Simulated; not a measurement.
# Li interstitial in Li₉S₃N: how the atoms around it move

A Li interstitial in Li₉S₃N, a crystal with space group Pm3̄m: neutral, in a supercell of 53 atoms whose total spin moment was set to 1 μB. The atoms were relaxed with PBEsol.

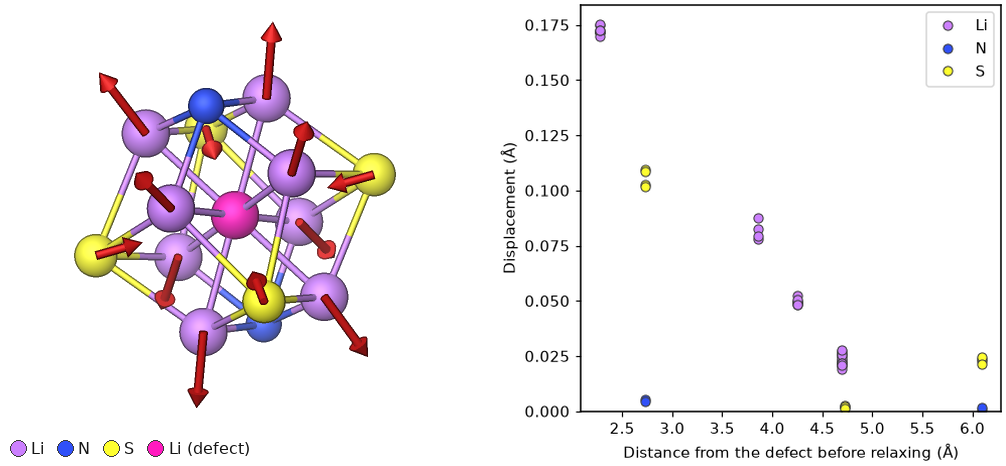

Left: the surroundings of the defect before relaxing, with arrows 9 times as long as the displacements. Right: how far each other atom moves.

The nearest neighbours of the Li atom are eight Li. Their distance from it grows from 2.28 to 2.44 Å on average. The largest displacement of another atom is 0.18 Å; beyond 4.7 Å, half the shortest distance between a defect and its periodic image, no atom moves by more than 0.03 Å.

The run (relaxation of atoms, PBEsol, spin-polarised, Li37S12N4, 53 atoms, k-mesh 1×1×1, cutoff 420 eV) took 93 s on 2 threads of Arm Neoverse V1, shared host.
